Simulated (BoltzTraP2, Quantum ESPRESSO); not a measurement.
# Strain and the band edges of AlAs

Aim: how do the band edges of AlAs move and split under small strains?

Method: DFT PBE, scalar-relativistic, plane waves, PseudoDojo norm-conserving pseudopotentials, in Quantum ESPRESSO 7.5.

## 1. The structure

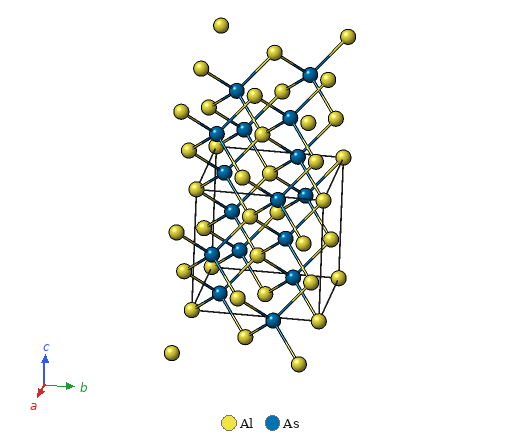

Start, viewed slightly off an axis; aluminium yellow, arsenic blue. 2×1×2 cells are drawn. This picture shows the conventional cell, with its axes. Bonds to atoms that aren't drawn are left out. Some periodic images of atoms are drawn too.

## 2. Ground state

The self-consistent density of the unstrained cell, on which its band runs build.

Input file scf.in:

```
&CONTROL
  calculation = 'scf'
  prefix      = 'x'
  outdir      = './tmp'
  pseudo_dir  = './pseudo'
  tprnfor     = .true.
  tstress     = .true.
/
&SYSTEM
  ibrav       = 0
  nat         = 2
  ntyp        = 2
  ecutwfc     = 84.0
  occupations = 'fixed'
  nbnd        = 11
/
&ELECTRONS
  conv_thr         = 1.0d-12
  mixing_beta      = 0.7
  electron_maxstep = 100
/
ATOMIC_SPECIES
 Al     26.9815  Al.upf
 As     74.9216  As.upf
CELL_PARAMETERS angstrom
     0.000000000    2.830400000    2.830400000
     2.830400000    0.000000000    2.830400000
     2.830400000    2.830400000    0.000000000
ATOMIC_POSITIONS crystal
 Al     0.000000000   0.000000000   0.000000000
 As     0.750000000   0.750000000   0.750000000
K_POINTS automatic
 8 8 8 0 0 0
```

On the command line:

```bash
$ OMP_NUM_THREADS=1 mpirun -n 8 pw.x -nk 8 -in scf.in > scf.out
```

Log:

```text
Program PWSCF v.7.5

     This program is part of the open-source Quantum ESPRESSO suite
     for quantum simulation of materials; please cite
         "P. Giannozzi et al., J. Phys.:Condens. Matter 21 395502 (2009);
         "P. Giannozzi et al., J. Phys.:Condens. Matter 29 465901 (2017);
         "P. Giannozzi et al., J. Chem. Phys. 152 154105 (2020);
     in publications or presentations arising from this work. More details at

     Message from routine setup:
[...]
Total force =     0.000000     Total SCF correction =     0.000000

     Computing stress (Cartesian axis) and pressure

          total   stress  (Ry/bohr**3)                   (kbar)     P=       25.65
   0.00017438  -0.00000000   0.00000000           25.65       -0.00        0.00
  -0.00000000   0.00017438   0.00000000           -0.00       25.65        0.00
  -0.00000000   0.00000000   0.00017438           -0.00        0.00       25.65

     Writing all to output data dir ./tmp/x.save/ :
     XML data file, charge density, pseudopotentials, collected wavefunctions

   JOB DONE.
[key lines of the parts left out:]
!    total energy              =    -216.83966609 Ry
convergence has been achieved in  10 iterations
```

Wall time 14 s (8 MPI ranks of Arm Neoverse N1, shared host); peak memory 0.08 GiB.

This step gave:

```yaml
free_energy: -2950.2540 eV
energy_per_atom: -1475.1270 eV
volume_per_atom: 22.67 Å³
pressure: 2.565 GPa
gap_on_the_ground_state_mesh: 1.439 eV
```

At this level the gap is 1.44 eV on the k-mesh of the self-consistent run, which can miss the band edges.

## 3. Effective masses

The curvature is taken from levels at small steps around each extremum, in 13 directions and at two step lengths.

Input file bands.in:

```
&CONTROL
  verbosity = 'high'
  calculation = 'bands'
  prefix      = 'x'
  outdir      = './tmp'
  pseudo_dir  = './pseudo'
/
&SYSTEM
  nbnd = 17
  ibrav       = 0
  nat         = 2
  ntyp        = 2
  ecutwfc     = 84.0
  occupations = 'fixed'
/
&ELECTRONS
  diago_full_acc = .true.
  diago_thr_init = 1.0d-9
  conv_thr         = 1.0d-12
  mixing_beta      = 0.7
  electron_maxstep = 100
/
ATOMIC_SPECIES
 Al     26.9815  Al.upf
 As     74.9216  As.upf
CELL_PARAMETERS angstrom
     0.000000000    2.830400000    2.830400000
     2.830400000    0.000000000    2.830400000
     2.830400000    2.830400000    0.000000000
ATOMIC_POSITIONS crystal
 Al     0.000000000   0.000000000   0.000000000
 As     0.750000000   0.750000000   0.750000000
K_POINTS crystal
 212
   0.000000000 -0.500000000 -0.500000000 1
   0.000000000 -0.481981114 -0.481981114 1
   0.018018886 -0.500000000 -0.481981114 1
   0.018018886 -0.481981114 -0.500000000 1
   0.012741277 -0.487258723 -0.474517447 1
  -0.012741277 -0.487258723 -0.500000000 1
   0.012741277 -0.474517447 -0.487258723 1
  -0.012741277 -0.500000000 -0.487258723 1
      [... 204 more points cut here ...]
```

On the command line:

```bash
$ OMP_NUM_THREADS=1 mpirun -n 8 pw.x -nk 8 -in bands.in > bands.out
```

Log:

```text
[banner, memory and clock lines left out]
Program PWSCF v.7.5

     Atomic positions and unit cell read from directory:
     ./tmp/x.save/

     Message from routine setup:
     using ibrav=0 with symmetry is DISCOURAGED, use correct ibrav instead

     G-vector sticks info

     bravais-lattice index     =            0
     lattice parameter (alat)  =       7.5642  a.u.
     unit-cell volume          =     306.0343 (a.u.)^3
     number of atoms/cell      =            2
     number of atomic types    =            2
     number of electrons       =        18.00
[...]
k =-0.6816-0.0000 0.0000 (  3984 PWs)   bands (ev):

   -27.9595 -27.9569 -27.9569 -27.9481 -27.9466  -3.4166   1.0929   4.3334
[...]
19.4805

          k =-0.7071 0.0255-0.0000 (  3984 PWs)   bands (ev):

[...]
19.7790

          k =-0.7071-0.0000 0.0255 (  3984 PWs)   bands (ev):

[...]
19.7790

     [... levels at further points cut ...]
          k = 0.0110-0.0110-0.0110 (  3939 PWs)   bands (ev):

   -27.9588 -27.9588 -27.9588 -27.9475 -27.9475  -5.3670   6.4635   6.4975
     6.4975   8.5758  10.7992  10.8025  10.8025  15.4086  15.5314  15.5314
    17.9493

     XML data file, pseudopotentials, collected wavefunctions
```

It took 67 s on 8 MPI ranks; peak memory 0.08 GiB.

This step gave:

```
gap                             : 1.439 eV
least direct gap at the extrema : 2.046 eV
```

Principal masses from central differences at 0.008 and 0.03 1/Å; none where several bands meet, where no mass tensor could be fitted or where the gap at the point is too small for a parabola; 0.04 and 0.08 1/Å away from Γ, where the plane-wave count jumps with k. Band extrema:

```tsv
band	point	k1	k2	k3	valleys in the zone	degeneracy	E - E_VBM (eV)	direct gap there (eV)	m1 (m_e)	m2 (m_e)	m3 (m_e)	DOS mass of one valley (m_e)	conductivity mass (m_e)	non-parabolicity (1/eV)
conduction	X	0	-0.5	-0.5	3	1	1.439	3.611	0.242	0.242	0.838	0.366	0.317	-
conduction	Γ	0	0	0	1	1	2.046	2.046	0.114	0.114	0.114	0.114	0.114	0.63
conduction	L	0	0	-0.5	4	1	2.144	2.968	0.146	0.146	1.6	0.324	0.209	-
valence	Γ	0	0	0	1	3	0	2.046	-	-	-	-	-	-
```

The refined gap is 1.439 eV, within a few meV of the value on the ground-state mesh. The valence top is threefold here, which spin–orbit coupling would split.

## 4. Ground state of the strained cell: uniform, +1 %

Uniform scaling of the cell gives the volume potentials and the stiffness against it.

The cell differs from the one that the last finished run ended in (a 4.003 → 4.043 Å, b 4.003 → 4.043 Å, c 4.003 → 4.043 Å).

Changes to scf.in since step 2:

```diff
@@ -17,3 +17,3 @@
 &ELECTRONS
-  conv_thr         = 1.0d-12
+  conv_thr         = 1.0d-10
   mixing_beta      = 0.7
@@ -25,5 +25,5 @@
 CELL_PARAMETERS angstrom
-     0.000000000    2.830400000    2.830400000
-     2.830400000    0.000000000    2.830400000
-     2.830400000    2.830400000    0.000000000
+     0.000000000    2.858704000    2.858704000
+     2.858704000    0.000000000    2.858704000
+     2.858704000    2.858704000    0.000000000
 ATOMIC_POSITIONS crystal
@@ -32,2 +32,2 @@
 K_POINTS automatic
- 8 8 8 0 0 0
+ 6 6 6 0 0 0
```

On the command line:

```bash
$ OMP_NUM_THREADS=1 mpirun -n 8 pw.x -nk 8 -in scf.in > scf.out
```

Log:

```text
[banner, memory and clock lines left out]
Program PWSCF v.7.5

     Message from routine setup:
     using ibrav=0 with symmetry is DISCOURAGED, use correct ibrav instead

     G-vector sticks info

     bravais-lattice index     =            0
     lattice parameter (alat)  =       7.6398  a.u.
     unit-cell volume          =     315.3074 (a.u.)^3
     number of atoms/cell      =            2
     number of atomic types    =            2
     number of electrons       =        18.00
[...]
atom    2 type  2   force =     0.00000000    0.00000000    0.00000000

     Total force =     0.000000     Total SCF correction =     0.000000

     Computing stress (Cartesian axis) and pressure

          total   stress  (Ry/bohr**3)                   (kbar)     P=        3.86
   0.00002626   0.00000000  -0.00000000            3.86        0.00       -0.00
   0.00000000   0.00002626   0.00000000            0.00        3.86        0.00
  -0.00000000   0.00000000   0.00002626           -0.00        0.00        3.86

     XML data file, charge density, pseudopotentials, collected wavefunctions
[key lines of the parts left out:]
!    total energy              =    -216.83981913 Ry
convergence has been achieved in   9 iterations
```

Run time: 8.3 s. Hardware: 8 MPI ranks; peak memory 0.28 GiB; 54 s of CPU time.

The run ends at a pressure of 0.39 GPa.

## 5. Strained cell: uniform, +1 %

The levels at the band extrema in this cell.

Input file bands.in:

```
&CONTROL
  verbosity = 'high'
  calculation = 'bands'
  prefix      = 'x'
  outdir      = './tmp'
  pseudo_dir  = './pseudo'
/
&SYSTEM
  nbnd = 17
  ibrav       = 0
  nat         = 2
  ntyp        = 2
  ecutwfc     = 84.0
  occupations = 'fixed'
/
&ELECTRONS
  diago_full_acc = .true.
  diago_thr_init = 1.0d-9
  conv_thr         = 1.0d-10
  mixing_beta      = 0.7
  electron_maxstep = 100
/
ATOMIC_SPECIES
 Al     26.9815  Al.upf
 As     74.9216  As.upf
CELL_PARAMETERS angstrom
     0.000000000    2.858704000    2.858704000
     2.858704000    0.000000000    2.858704000
     2.858704000    2.858704000    0.000000000
ATOMIC_POSITIONS crystal
 Al     0.000000000   0.000000000   0.000000000
 As     0.750000000   0.750000000   0.750000000
K_POINTS crystal
 5
   0.000000000  0.500000000  0.500000000 1
   0.500000000  0.000000000  0.500000000 1
   0.500000000  0.500000000  0.000000000 1
   0.000000000  0.000000000  0.000000000 1
   0.000000000  0.000000000  0.000000000 1
```

On the command line:

```bash
$ OMP_NUM_THREADS=1 mpirun -n 8 pw.x -nk 8 -in bands.in > bands.out
```

Log:

```text
[banner, memory and clock lines left out]
Program PWSCF v.7.5

     Atomic positions and unit cell read from directory:
     ./tmp/x.save/

     Message from routine setup:
     using ibrav=0 with symmetry is DISCOURAGED, use correct ibrav instead

     Message from routine divide_et_impera:
     suboptimal parallelization: some nodes have no k-points

     G-vector sticks info

     bravais-lattice index     =            0
     lattice parameter (alat)  =       7.6398  a.u.
     unit-cell volume          =     315.3074 (a.u.)^3
     number of atoms/cell      =            2
[...]
k = 0.0000 0.7071 0.0000 (  4088 PWs)   bands (ev):

   -28.2704 -28.2681 -28.2681 -28.2603 -28.2591  -3.6564   0.8558   4.0731
[...]
19.1263

          k = 0.0000 0.0000 0.7071 (  4088 PWs)   bands (ev):

[...]
19.1263

          k = 0.0000 0.0000 0.0000 (  4111 PWs)   bands (ev):

[...]
17.5367

     [... levels at further points cut ...]
          k = 0.0000 0.0000 0.0000 (  4111 PWs)   bands (ev):

   -28.2698 -28.2698 -28.2698 -28.2598 -28.2598  -5.5254   6.1796   6.1796
     6.1796   7.9916  10.4220  10.4220  10.4220  14.9110  15.1629  15.1629
    17.5367

     XML data file, pseudopotentials, collected wavefunctions
```

Run time: 6 s. Hardware: 8 MPI ranks; peak memory 0.28 GiB; 34 s of CPU time.

From the highest filled level of the list; bands 1 to 9 are filled. Levels at the listed points:

```tsv
k1	k2	k3	band 7 (eV)	band 8 (eV)	band 9 (eV)	band 10 (eV)	band 11 (eV)	band 12 (eV)
0	0.5	0.5	-5.324	-2.107	-2.107	1.486	2.298	10.09
0.5	0	0.5	-5.324	-2.107	-2.107	1.486	2.298	10.09
0.5	0.5	0	-5.324	-2.107	-2.107	1.486	2.298	10.09
0	0	0	0	0	0	1.812	4.242	4.242
0	0	0	0	0	0	1.812	4.242	4.242
```

## 6. Ground state of the strained cell: uniform, -1 %

The same strain reversed: the difference of the two runs gives the linear term.

The cell differs from the one that the last finished run ended in (a 4.043 → 3.963 Å, b 4.043 → 3.963 Å, c 4.043 → 3.963 Å).

Changes to scf.in since step 4:

```diff
@@ -25,5 +25,5 @@
 CELL_PARAMETERS angstrom
-     0.000000000    2.858704000    2.858704000
-     2.858704000    0.000000000    2.858704000
-     2.858704000    2.858704000    0.000000000
+     0.000000000    2.802096000    2.802096000
+     2.802096000    0.000000000    2.802096000
+     2.802096000    2.802096000    0.000000000
 ATOMIC_POSITIONS crystal
```

On the command line:

```bash
$ OMP_NUM_THREADS=1 mpirun -n 8 pw.x -nk 8 -in scf.in > scf.out
```

Log:

```text
[banner, memory and clock lines left out]
Program PWSCF v.7.5

     Message from routine setup:
     using ibrav=0 with symmetry is DISCOURAGED, use correct ibrav instead

     G-vector sticks info

     bravais-lattice index     =            0
     lattice parameter (alat)  =       7.4885  a.u.
     unit-cell volume          =     296.9447 (a.u.)^3
     number of atoms/cell      =            2
     number of atomic types    =            2
     number of electrons       =        18.00
[...]
atom    2 type  2   force =     0.00000000    0.00000000    0.00000000

     Total force =     0.000000     Total SCF correction =     0.000000

     Computing stress (Cartesian axis) and pressure

          total   stress  (Ry/bohr**3)                   (kbar)     P=       50.92
   0.00034614   0.00000000  -0.00000000           50.92        0.00       -0.00
   0.00000000   0.00034614  -0.00000000            0.00       50.92       -0.00
  -0.00000000  -0.00000000   0.00034614           -0.00       -0.00       50.92

     XML data file, charge density, pseudopotentials, collected wavefunctions
[key lines of the parts left out:]
!    total energy              =    -216.83654271 Ry
convergence has been achieved in   9 iterations
```

Run time: 9 s. Hardware: 8 MPI ranks; peak memory 0.28 GiB.

The run ends at a pressure of 5.09 GPa.

## 7. Strained cell: uniform, -1 %

Changes to bands.in since step 5:

```diff
@@ -26,5 +26,5 @@
 CELL_PARAMETERS angstrom
-     0.000000000    2.858704000    2.858704000
-     2.858704000    0.000000000    2.858704000
-     2.858704000    2.858704000    0.000000000
+     0.000000000    2.802096000    2.802096000
+     2.802096000    0.000000000    2.802096000
+     2.802096000    2.802096000    0.000000000
 ATOMIC_POSITIONS crystal
```

On the command line:

```bash
$ OMP_NUM_THREADS=1 mpirun -n 8 pw.x -nk 8 -in bands.in > bands.out
```

Log:

```text
[banner, memory and clock lines left out]
Program PWSCF v.7.5

     Atomic positions and unit cell read from directory:
     ./tmp/x.save/

     Message from routine setup:
     using ibrav=0 with symmetry is DISCOURAGED, use correct ibrav instead

     Message from routine divide_et_impera:
     suboptimal parallelization: some nodes have no k-points

     G-vector sticks info

     bravais-lattice index     =            0
     lattice parameter (alat)  =       7.4885  a.u.
     unit-cell volume          =     296.9447 (a.u.)^3
     number of atoms/cell      =            2
[...]
k = 0.0000 0.7071 0.0000 (  3892 PWs)   bands (ev):

   -27.6164 -27.6133 -27.6133 -27.6035 -27.6018  -3.1331   1.3119   4.6033
[...]
20.0558

          k = 0.0000 0.0000 0.7071 (  3892 PWs)   bands (ev):

[...]
20.0558

          k = 0.0000 0.0000 0.0000 (  3839 PWs)   bands (ev):

[...]
18.4104

     [... levels at further points cut ...]
          k = 0.0000 0.0000 0.0000 (  3839 PWs)   bands (ev):

   -27.6155 -27.6155 -27.6155 -27.6028 -27.6028  -5.1980   6.8443   6.8443
     6.8443   9.1291  11.1894  11.1894  11.1894  15.9028  15.9497  15.9497
    18.4104

     XML data file, pseudopotentials, collected wavefunctions
```

Elapsed: 4.5 s, on 8 MPI ranks; peak memory 0.28 GiB.

From the highest filled level of the list; bands 1 to 9 are filled. Levels at the listed points:

```tsv
k1	k2	k3	band 7 (eV)	band 8 (eV)	band 9 (eV)	band 10 (eV)	band 11 (eV)	band 12 (eV)
0	0.5	0.5	-5.532	-2.241	-2.241	1.382	2.302	10.56
0.5	0	0.5	-5.532	-2.241	-2.241	1.382	2.302	10.56
0.5	0.5	0	-5.532	-2.241	-2.241	1.382	2.302	10.56
0	0	0	0	0	0	2.285	4.345	4.345
0	0	0	0	0	0	2.285	4.345	4.345
```

## 8. Ground state of the strained cell: along z, +1 %

A stretch along z lowers the symmetry: it can split degenerate edges and shift valleys on the z axis against those on x and y.

The cell differs from the one that the last finished run ended in (a 3.963 → 4.023 Å, b 3.963 → 4.023 Å, c 3.963 → 4.003 Å, γ 60.0 → 59.7°).

Changes to scf.in since step 6:

```diff
@@ -25,5 +25,5 @@
 CELL_PARAMETERS angstrom
-     0.000000000    2.802096000    2.802096000
-     2.802096000    0.000000000    2.802096000
-     2.802096000    2.802096000    0.000000000
+     0.000000000    2.830400000    2.858704000
+     2.830400000    0.000000000    2.858704000
+     2.830400000    2.830400000    0.000000000
 ATOMIC_POSITIONS crystal
```

On the command line:

```bash
$ OMP_NUM_THREADS=1 mpirun -n 8 pw.x -nk 8 -in scf.in > scf.out
```

Log:

```text
[banner, memory and clock lines left out]
Program PWSCF v.7.5

     Message from routine setup:
     using ibrav=0 with symmetry is DISCOURAGED, use correct ibrav instead

     G-vector sticks info

     bravais-lattice index     =            0
     lattice parameter (alat)  =       7.6021  a.u.
     unit-cell volume          =     309.0946 (a.u.)^3
     number of atoms/cell      =            2
     number of atomic types    =            2
     number of electrons       =        18.00
[...]
atom    2 type  2   force =     0.00000000    0.00000000    0.00000000

     Total force =     0.000000     Total SCF correction =     0.000000

     Computing stress (Cartesian axis) and pressure

          total   stress  (Ry/bohr**3)                   (kbar)     P=       18.17
   0.00013617  -0.00000000   0.00000000           20.03       -0.00        0.00
   0.00000000   0.00013617  -0.00000000            0.00       20.03       -0.00
  -0.00000000   0.00000000   0.00009817           -0.00        0.00       14.44

     XML data file, charge density, pseudopotentials, collected wavefunctions
[key lines of the parts left out:]
!    total energy              =    -216.83931744 Ry
convergence has been achieved in   9 iterations
```

Elapsed: 14 s, on 8 MPI ranks; peak memory 0.28 GiB; 91 s of CPU time.

The run ends at a pressure of 1.82 GPa.

## 9. Strained cell: along z, +1 %

Changes to bands.in since step 7:

```diff
@@ -26,5 +26,5 @@
 CELL_PARAMETERS angstrom
-     0.000000000    2.802096000    2.802096000
-     2.802096000    0.000000000    2.802096000
-     2.802096000    2.802096000    0.000000000
+     0.000000000    2.830400000    2.858704000
+     2.830400000    0.000000000    2.858704000
+     2.830400000    2.830400000    0.000000000
 ATOMIC_POSITIONS crystal
```

On the command line:

```bash
$ OMP_NUM_THREADS=1 mpirun -n 8 pw.x -nk 8 -in bands.in > bands.out
```

Log:

```text
[banner, memory and clock lines left out]
Program PWSCF v.7.5

     Atomic positions and unit cell read from directory:
     ./tmp/x.save/

     Message from routine setup:
     using ibrav=0 with symmetry is DISCOURAGED, use correct ibrav instead

     Message from routine divide_et_impera:
     suboptimal parallelization: some nodes have no k-points

     G-vector sticks info

     bravais-lattice index     =            0
     lattice parameter (alat)  =       7.6021  a.u.
     unit-cell volume          =     309.0946 (a.u.)^3
     number of atoms/cell      =            2
[...]
k = 0.0000 0.7107 0.0000 (  4012 PWs)   bands (ev):

   -28.0571 -28.0545 -28.0524 -28.0457 -28.0437  -3.4754   1.0258   4.2235
[...]
19.4240

          k = 0.0000 0.0000 0.7036 (  4040 PWs)   bands (ev):

[...]
19.4602

          k = 0.0000 0.0000 0.0000 (  4007 PWs)   bands (ev):

[...]
17.6548

     [... levels at further points cut ...]
          k = 0.0000 0.0000 0.0000 (  4007 PWs)   bands (ev):

   -28.0563 -28.0563 -28.0543 -28.0461 -28.0436  -5.4182   6.3629   6.4125
     6.4125   8.3620  10.6672  10.6672  10.6836  15.2331  15.3279  15.5106
    17.6548

     XML data file, pseudopotentials, collected wavefunctions
```

Elapsed: 5.2 s, on 8 MPI ranks; peak memory 0.28 GiB; 29 s of CPU time.

From the highest filled level of the list; bands 1 to 9 are filled. Levels at the listed points:

```tsv
k1	k2	k3	band 7 (eV)	band 8 (eV)	band 9 (eV)	band 10 (eV)	band 11 (eV)	band 12 (eV)
0	0.5	0.5	-5.387	-2.189	-2.189	1.421	2.253	10.13
0.5	0	0.5	-5.387	-2.189	-2.189	1.421	2.253	10.13
0.5	0.5	0	-5.45	-2.123	-2.123	1.469	2.345	10.24
0	0	0	-0.0496	0	0	1.949	4.255	4.255
0	0	0	-0.0496	0	0	1.949	4.255	4.255
```

(Continued in part 2 of 2.)

[Launcher and loader lines and one remark on files are left out of these logs.]

[Logs are printed without paths, hosts, clocks, repeated set-up lines and the standing remarks that a program may print on its own settings, such as how far it seeks lower states.]

[Hosts, paths, dates, database ids (printed as entryN), source tags and the programs' standing remarks are cut or masked in the printed files.]
